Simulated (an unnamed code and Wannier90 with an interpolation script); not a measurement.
# What G₀W₀ does to the density of states of K₂LiAlF₆

K₂LiAlF₆ in the cubic space group Fm3̄m, a = 7.842 Å. LDA levels and G₀W₀ quasiparticle levels, both computed with the unnamed code and interpolated to a dense mesh through Wannier functions; each level is drawn as a Gaussian (σ = 0.21 eV), and only the bands next to the gap are shown, the empty ones as far up as the interpolation can be trusted.

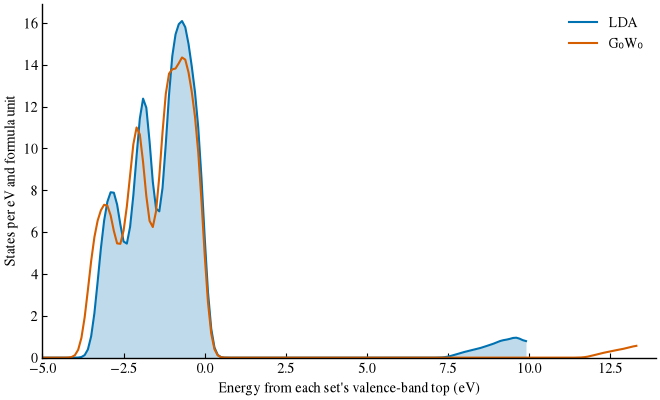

The quasiparticle correction widens the gap from 7.54 to 11.81 eV. The filled bands in the plot are 3.37 eV wide in LDA and 3.69 eV in G₀W₀. With larger bases and denser meshes the G₀W₀ gap would still shift a little. It also depends on the LDA levels that it starts from.

Wall times in the study that this comes from, which may hold more runs than are used here (LDA, K2LiAlF6, 10 atoms), on shared hosts:

| program | run | k-mesh | cutoff | empty bands | screening cutoff | frequencies | hardware | wall time |
| --- | --- | --- | --- | --- | --- | --- | --- | --- |
| unnamed code | G0W0 | 4×4×4 | 420 eV | 453 | 140 eV | contour deformation | 8 threads of Arm Neoverse V2 | 2.6 min |

Each time is that of one step. Some steps read the files of earlier runs, which need not all be listed here.
